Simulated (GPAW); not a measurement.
## ZnSe (Stilleite): convergence and level of theory in optics

Aim: to see which settings the spectrum of ZnSe (Stilleite) depends on, and what each costs.

Calculated with GPAW 26.7.0; DFT, LDA, plane-wave PAW (GPAW data sets), scalar-relativistic, RPA, optical limit.

## Step 1: The starting structure

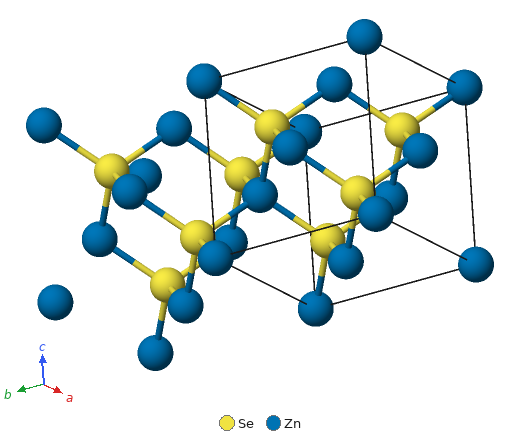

The starting structure, seen from a free direction (selenium yellow, zinc blue). 1×2×1 cells are drawn. This picture shows the conventional cell, with its axes. Bonds to atoms that aren't drawn are left out. Some periodic images of atoms are drawn too.

## Step 2: Ground state

The self-consistent density comes first; it also tells whether there is a gap, which decides the occupations and the need for a Drude term.

This step: DFT, LDA, plane-wave PAW (GPAW data sets), scalar-relativistic, ground state (GPAW 26.7.0).

The input, gs.py:

```python
from ase import Atoms
from ase.dft.bandgap import bandgap
from gpaw import GPAW, PW, FermiDirac

atoms = Atoms(['Se', 'Zn'],
              cell=[[0.000000000000, 2.833800000000, 2.833800000000],
                    [2.833800000000, 0.000000000000, 2.833800000000],
                    [2.833800000000, 2.833800000000, 0.000000000000]],
              scaled_positions=[[0.750000000000, 0.750000000000, 0.750000000000],
                                [0.000000000000, 0.000000000000, 0.000000000000]],
              pbc=[True, True, True])
atoms.calc = GPAW(mode=PW(500), xc='LDA', kpts={'size': (7, 7, 7), 'gamma': True},
                  occupations=FermiDirac(0.05), maxiter=150, txt='gs.txt')
print('energy (eV)', atoms.get_potential_energy())
print('Fermi level (eV)', atoms.calc.get_fermi_level())
print('valence electrons', atoms.calc.get_number_of_electrons())
print('gap (eV)', bandgap(atoms.calc, output=None)[0])
print('direct gap (eV)', bandgap(atoms.calc, direct=True, output=None)[0])
atoms.calc.write('gs.gpw')
```

Started as:

```bash
$ OMP_NUM_THREADS=1 python gs.py
```

Numbers of over 12 decimals in the logs are rounded to 6 here.

Log:

```text
__  _  _
 | _ |_)|_||  |
 |__||  | ||/\| - 26.7.0

Versions:
  Python: 3.12.14
  ASE:    3.29.0
  Numpy:  2.5.5
  Scipy:  1.18.1
  Libxc:  7.0.0

Input parameters:
  mode=PW(ecut=500.0),
  kpts=MonkhorstPack(size=(7, 7, 7), gamma=True),
  maxiter=150,
  occupations=Occupations(name='fermi-dirac', width=0.05, fixmagmom=False),
  xc=XC(name='LDA')

Diagonalizing LCAO Hamiltonian
Converting LCAO to pw mode

[...]
|          1 |        -3.075 |     2.000 |
|          2 |        -3.075 |     2.000 |
[...]
|         11 |         9.269 |     0.000 |
|         12 |         9.269 |     0.000 |

Gap: 1.044 eV
Transition (v -> c):
  (s=0, k=0, n=8, [0.00, 0.00, 0.00]) -> (s=0, k=0, n=9, [0.00, 0.00, 0.00])
No difference between direct/indirect transitions

--- standard output ---
energy (eV) -7.437766
Fermi level (eV) 4.104614
valence electrons 18.0
gap (eV) 1.044386
direct gap (eV) 1.044386
[key lines of the parts left out:]
Converged in 9 steps
Free energy:      -7.437766
dipole moment: (-7.137800, -7.137800, -7.137800)  # |e|*Ang
```

The job ended after 7.9 s (1 thread of Arm Neoverse V1, shared host; peak memory 0.13 GiB).

Numbers from this step:

- energy: -7.438 eV
- Fermi energy: 4.105 eV
- gap on the k-mesh: 1.044 eV
- direct gap on the mesh: 1.044 eV
- electrons: 18

There is a gap, 1.04 eV on this mesh (points off the mesh can give less), so no carriers' term is needed.

## Step 3: Bands for the response

The response needs many more empty bands than the density does.

This step: DFT, LDA, plane-wave PAW (GPAW data sets), scalar-relativistic, bands at fixed density (GPAW 26.7.0).

The input, nscf.py:

```python
from ase.dft.bandgap import bandgap
from gpaw import GPAW, FermiDirac

calc = GPAW('gs.gpw').fixed_density(kpts={'size': (12, 12, 12), 'gamma': True}, nbands=39, convergence={'bands': 33},
                                    occupations=FermiDirac(0.001), txt='nscf.txt')
print('gap (eV)', bandgap(calc, output=None)[0])
print('direct gap (eV)', bandgap(calc, direct=True, output=None)[0])
print('top band over the Fermi level (eV)', min(calc.get_eigenvalues(kpt=k)[32] for k in range(len(calc.get_ibz_k_points()))) - calc.get_fermi_level())
calc.write('full.gpw', mode='all')
```

Started as:

```bash
$ OMP_NUM_THREADS=1 python nscf.py
```

Log:

```text
Diagonalizing LCAO Hamiltonian
Converting LCAO to pw mode
convergence criteria:
- Maximum integral of absolute [eigenst]ate change: 4e-08 eV^2 / valence electron
maximum number of iterations: 150

SCF iterations
|iter     |      energy | eigst |  dens |
|iter:   1||             | +3.55 |       |
|iter:   2||             | +2.31 |       |
|iter:   3||             | +1.42 |       |
[...]
|iter:  26||             | -6.98 |       |
|iter:  27||             | -7.18 |       |
|iter:  28||             | -7.53c|       |
SCF steps: 28
  __  _  _
 | _ |_)|_||  |
 |__||  | ||/\| - 26.7.0

Versions:
  Python: 3.12.14
  ASE:    3.29.0
  Numpy:  2.5.5
  Scipy:  1.18.1
  Libxc:  7.0.0

Input parameters:
  mode=PW(ecut=500.0),
  convergence={'bands': 33},
  gpts=array([21, 21, 21]),
  kpts=MonkhorstPack(size=(12, 12, 12), gamma=True),
  maxiter=150,
  nbands=39,
  occupations=Occupations(name='fermi-dirac', width=0.001, fixmagmom=False),
  parallel={},
  xc=XC(name='LDA')

--- standard output ---
gap (eV) 1.044386
direct gap (eV) 1.044386
top band over the Fermi level (eV) 29.862500
```

It took 2.7 min on 1 thread; peak memory 0.21 GiB.

## Step 4: Dielectric function, RPA

Transitions between filled and empty bands, summed over the zone, give the optical response, so mesh, band count and broadening shape it.

The induced potential is part of this response.

This step: DFT, LDA, plane-wave PAW (GPAW data sets), scalar-relativistic, RPA, optical limit (GPAW 26.7.0).

The input, df.py:

```python
from gpaw.response.df import DielectricFunction

df = DielectricFunction('full.gpw', frequencies={'type': 'nonlinear', 'domega0': 0.03, 'omega2': 8},
                        ecut=50,
                        eta=0.1,
                        nbands=33,
                        txt='df.txt')
for direction in ['x']:
    df.get_dielectric_function(xc='RPA', direction=direction, filename=f'df_{direction}.csv')
```

Started as:

```bash
$ OMP_NUM_THREADS=1 python df.py
```

Log:

```text
Using integrator: PointIntegrator
NonLinearFrequencyDescriptor(from 0.000 to 52.646 eV, 472 points)
Nonperiodic BCs:  [False False False]
Using integrator: PointIntegrator
NonLinearFrequencyDescriptor(from 0.000 to 52.646 eV, 472 points)
Nonperiodic BCs:  [False False False]

Calculating chi0 body with:
    Ground state adapter containing:
    Number of spins: 1
    Number of kpoints: 1728
    Number of irreducible kpoints: 72
    Number of completely occupied states: 9
    Number of partially occupied states: 9

    Linear response parametrization:
    q_c: [0.0, 0.0, 0.0]
[...]
Calculating chi0 optical extensions with:
    Ground state adapter containing:
    Number of spins: 1
    Number of kpoints: 1728
    Number of irreducible kpoints: 72
    Number of completely occupied states: 9
    Number of partially occupied states: 9

    Linear response parametrization:
    Number of frequency points: 472
    Planewave cutoff: 50.0
    Number of bands: 33
    Number of planewaves: 27
    Broadening (eta): 0.1
Integrating chi0 head and wings.

Symmetries of q_c:
    Direct symmetries (Uq -> q): 24
    Indirect symmetries (TUq -> q): 24
In total 48 allowed symmetries.

72 groups of equivalent kpoints. 95.833333% reduction.

Integral kind: spectral function wings
```

Wall time 11 s (1 thread); peak memory 0.23 GiB.

This step gave:

```
electronic dielectric constant ε∞, mean over x, y and z (by symmetry where fewer were run) : 7.626
```

The Im ε, E ∥ x has structure finer than the step of the table below, so its rows give means over 1 eV, whole bins alone (the curve runs from 0 to 19.9 eV). Peaks (eV: height): 1.8: 3.25, 3.1: 6.70, 3.8: 8.68, 5.2: 14.4, 5.8: 12.1, 7.2: 6.87.

Sum at mesh points, not converged in k; values under the direct gap are tails of Lorentzian lines. Table of Im ε, E ∥ x by photon energy; means over each step:

```tsv
photon energy (eV)	Im ε, E ∥ x
1	0.707
2	1.85
3	4.36
4	6.73
5	9.10
6	7.55
7	5.80
8	4.29
9	2.77
10	1.99
11	1.54
12	1.20
13	0.948
14	0.651
15	0.478
16	0.421
17	0.463
18	0.335
19	0.399
```

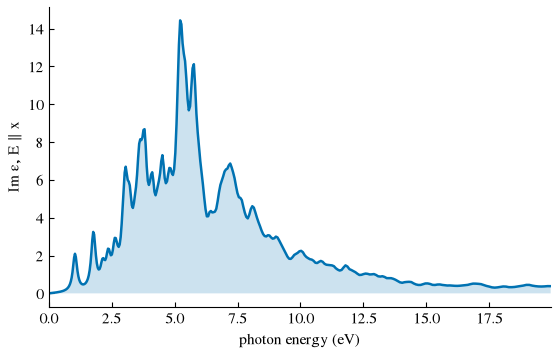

Im ε, E ∥ x against photon energy.

## Step 5: Scissors of 0.5 eV

A scissors shift moves all empty bands up rigidly, as a cheap stand-in for the quasiparticle correction.

Edit df.py of step 4 so:

```diff
@@ -6,2 +6,3 @@
                         nbands=33,
+                        eshift=0.5,
                         txt='df.txt')
```

Started as:

```bash
$ OMP_NUM_THREADS=1 python df.py
```

Log:

```text
Using integrator: PointIntegrator
NonLinearFrequencyDescriptor(from 0.000 to 52.646 eV, 472 points)
Nonperiodic BCs:  [False False False]
Using integrator: PointIntegrator
NonLinearFrequencyDescriptor(from 0.000 to 52.646 eV, 472 points)
Nonperiodic BCs:  [False False False]

Calculating chi0 body with:
    Ground state adapter containing:
    Number of spins: 1
    Number of kpoints: 1728
    Number of irreducible kpoints: 72
    Number of completely occupied states: 9
    Number of partially occupied states: 9

    Linear response parametrization:
    q_c: [0.0, 0.0, 0.0]
[...]
Calculating chi0 optical extensions with:
    Ground state adapter containing:
    Number of spins: 1
    Number of kpoints: 1728
    Number of irreducible kpoints: 72
    Number of completely occupied states: 9
    Number of partially occupied states: 9

    Linear response parametrization:
    Number of frequency points: 472
    Planewave cutoff: 50.0
    Number of bands: 33
    Number of planewaves: 27
    Broadening (eta): 0.1
Integrating chi0 head and wings.

Symmetries of q_c:
    Direct symmetries (Uq -> q): 24
    Indirect symmetries (TUq -> q): 24
In total 48 allowed symmetries.

72 groups of equivalent kpoints. 95.833333% reduction.

Integral kind: spectral function wings
```

Run time: 11 s. Hardware: 1 thread; peak memory 0.23 GiB.

Numbers from this step:

```
electronic dielectric constant ε∞, mean over x, y and z (by symmetry where fewer were run) : 6.887
main peak of Im epsilon, first axis                                                        : 5.740 eV
```

The Im ε has structure finer than the step of the table below, so its rows give means over 1 eV, whole bins alone (the curve runs from 0 to 19.9 eV). Peaks (eV: height): base run 1.8: 3.25, 3.1: 6.70, 3.8: 8.68, 5.2: 14.4, 5.8: 12.1, 7.2: 6.87; scissors of 0.5 eV 2.3: 3.31, 3.6: 6.69, 4.3: 8.71, 5.7: 14.3, 6.2: 12.1, 7.7: 6.84.

The runs together. The Im ε by photon energy; means over each step:

```tsv
photon energy (eV)	base run	scissors of 0.5 eV
1	0.707	0.284
2	1.85	1.39
3	4.36	2.52
4	6.73	6.54
5	9.10	6.22
6	7.55	11.0
7	5.80	5.12
8	4.29	5.49
9	2.77	3.54
10	1.99	2.29
11	1.54	1.82
12	1.20	1.39
13	0.948	1.05
14	0.651	0.803
15	0.478	0.537
16	0.421	0.460
17	0.463	0.448
18	0.335	0.389
19	0.399	0.372
```

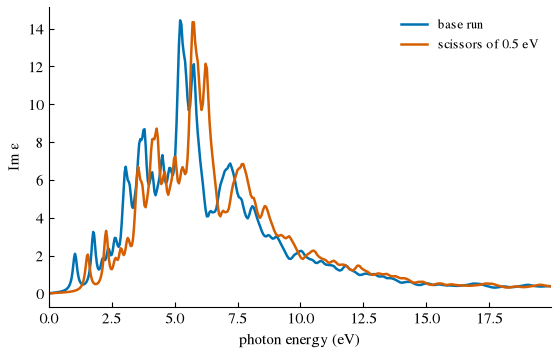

Im ε, plotted against photon energy.

ε∞ goes from 7.63 to 6.89, at about the same cost with the bands' step included (this step alone took 11 s, against 11 s).

## Step 6: Bootstrap kernel with scissors of 1.5 eV

The bootstrap kernel takes its long-range strength from the dielectric function itself, with no typed parameter.

This step: DFT, LDA, plane-wave PAW (GPAW data sets), scalar-relativistic, linear-response TDDFT with the bootstrap kernel, optical limit (GPAW 26.7.0).

The input, df.py:

```python
from gpaw.response.df import DielectricFunction

df = DielectricFunction('full.gpw', frequencies={'type': 'nonlinear', 'domega0': 0.03, 'omega2': 8},
                        ecut=50,
                        eta=0.1,
                        nbands=33,
                        eshift=1.5,
                        txt='df.txt')
for direction in ['x']:
    df.get_dielectric_function(xc='Bootstrap', direction=direction, filename=f'df_{direction}.csv')
```

Started as:

```bash
$ OMP_NUM_THREADS=1 python df.py
```

Log:

```text
Using integrator: PointIntegrator
NonLinearFrequencyDescriptor(from 0.000 to 52.646 eV, 472 points)
Nonperiodic BCs:  [False False False]
Using integrator: PointIntegrator
NonLinearFrequencyDescriptor(from 0.000 to 52.646 eV, 472 points)
Nonperiodic BCs:  [False False False]

Calculating chi0 body with:
    Ground state adapter containing:
    Number of spins: 1
    Number of kpoints: 1728
    Number of irreducible kpoints: 72
    Number of completely occupied states: 9
    Number of partially occupied states: 9

    Linear response parametrization:
    q_c: [0.0, 0.0, 0.0]
[...]
Calculating chi0 optical extensions with:
    Ground state adapter containing:
    Number of spins: 1
    Number of kpoints: 1728
    Number of irreducible kpoints: 72
    Number of completely occupied states: 9
    Number of partially occupied states: 9

    Linear response parametrization:
    Number of frequency points: 472
    Planewave cutoff: 50.0
    Number of bands: 33
    Number of planewaves: 27
    Broadening (eta): 0.1
Integrating chi0 head and wings.

Symmetries of q_c:
    Direct symmetries (Uq -> q): 24
    Indirect symmetries (TUq -> q): 24
In total 48 allowed symmetries.

72 groups of equivalent kpoints. 95.833333% reduction.

Integral kind: spectral function wings
```

It took 11 s on 1 thread; peak memory 0.23 GiB.

Numbers from this step:

| Item | Value |
| --- | --- |
| electronic dielectric constant ε∞, mean over x, y and z (by symmetry where fewer were run) | 6.680 |
| main peak of Im epsilon, first axis | 6.669 eV |

The Im ε has structure finer than the step of the table below, so its rows give means over 1 eV, whole bins alone (the curve runs from 0 to 19.9 eV). Peaks (eV: height): base run 1.8: 3.25, 3.1: 6.70, 3.8: 8.68, 5.2: 14.4, 5.8: 12.1, 7.2: 6.87; bootstrap kernel with scissors of 1.5 eV 2.5: 3.02, 3.3: 4.80, 4.5: 10.6, 5.1: 11.6, 6.7: 17.0, 8.5: 6.17.

The runs together. The Im ε by photon energy; means over each step:

```tsv
photon energy (eV)	base run	bootstrap kernel with scissors of 1.5 eV
1	0.707	0.0509
2	1.85	0.446
3	4.36	2.06
4	6.73	4.12
5	9.10	9.13
6	7.55	8.04
7	5.80	10.9
8	4.29	4.66
9	2.77	4.78
10	1.99	3.04
11	1.54	2.01
12	1.20	1.63
13	0.948	1.27
14	0.651	0.974
15	0.478	0.746
16	0.421	0.508
17	0.463	0.440
18	0.335	0.435
19	0.399	0.379
```

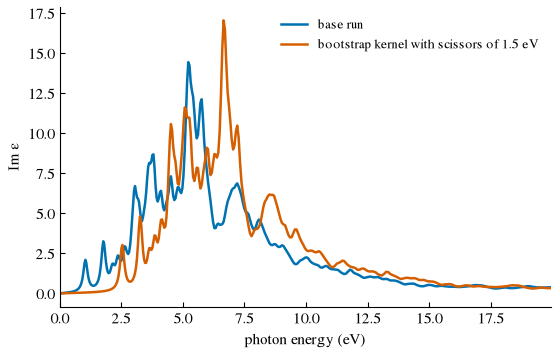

Im ε, plotted against photon energy.

ε∞ goes from 7.63 to 6.68, at about the same cost with the bands' step included (this step alone took 11 s, against 11 s). Kernel and scissors change together here, so their effects are mixed.

## Step 7: Long-range kernel, α = 0.5 with scissors of 1.5 eV

A model kernel that shifts strength to the edge, as excitons do.

This step: DFT, LDA, plane-wave PAW (GPAW data sets), scalar-relativistic, linear-response TDDFT with the long-range kernel, α = 0.5, optical limit (GPAW 26.7.0).

Edit df.py of step 6 so:

```diff
@@ -9,2 +9,2 @@
 for direction in ['x']:
-    df.get_dielectric_function(xc='Bootstrap', direction=direction, filename=f'df_{direction}.csv')
+    df.get_dielectric_function(xc='LR0.5', direction=direction, filename=f'df_{direction}.csv')
```

Started as:

```bash
$ OMP_NUM_THREADS=1 python df.py
```

Log:

```text
Using integrator: PointIntegrator
NonLinearFrequencyDescriptor(from 0.000 to 52.646 eV, 472 points)
Nonperiodic BCs:  [False False False]
Using integrator: PointIntegrator
NonLinearFrequencyDescriptor(from 0.000 to 52.646 eV, 472 points)
Nonperiodic BCs:  [False False False]

Calculating chi0 body with:
    Ground state adapter containing:
    Number of spins: 1
    Number of kpoints: 1728
    Number of irreducible kpoints: 72
    Number of completely occupied states: 9
    Number of partially occupied states: 9

    Linear response parametrization:
    q_c: [0.0, 0.0, 0.0]
[...]
Calculating chi0 optical extensions with:
    Ground state adapter containing:
    Number of spins: 1
    Number of kpoints: 1728
    Number of irreducible kpoints: 72
    Number of completely occupied states: 9
    Number of partially occupied states: 9

    Linear response parametrization:
    Number of frequency points: 472
    Planewave cutoff: 50.0
    Number of bands: 33
    Number of planewaves: 27
    Broadening (eta): 0.1
Integrating chi0 head and wings.

Symmetries of q_c:
    Direct symmetries (Uq -> q): 24
    Indirect symmetries (TUq -> q): 24
In total 48 allowed symmetries.

72 groups of equivalent kpoints. 95.833333% reduction.

Integral kind: spectral function wings
```

Elapsed: 11 s, on 1 thread; peak memory 0.23 GiB.

Read-outs, printed or worked out from the files:

```
electronic dielectric constant ε∞, mean over x, y and z (by symmetry where fewer were run) : 7.109
main peak of Im epsilon, first axis                                                        : 6.637 eV
```

(Continued in part 2 of 2.)

[Machine, clock and banner lines and Python warnings are left out of the logs.]

[Logs are printed without paths, hosts, clocks, repeated set-up lines and the standing remarks that a program may print on its own settings, such as how far it seeks lower states.]

[Hosts, paths, dates, database ids (printed as entryN), source tags and the programs' standing remarks are cut or masked in the printed files.]
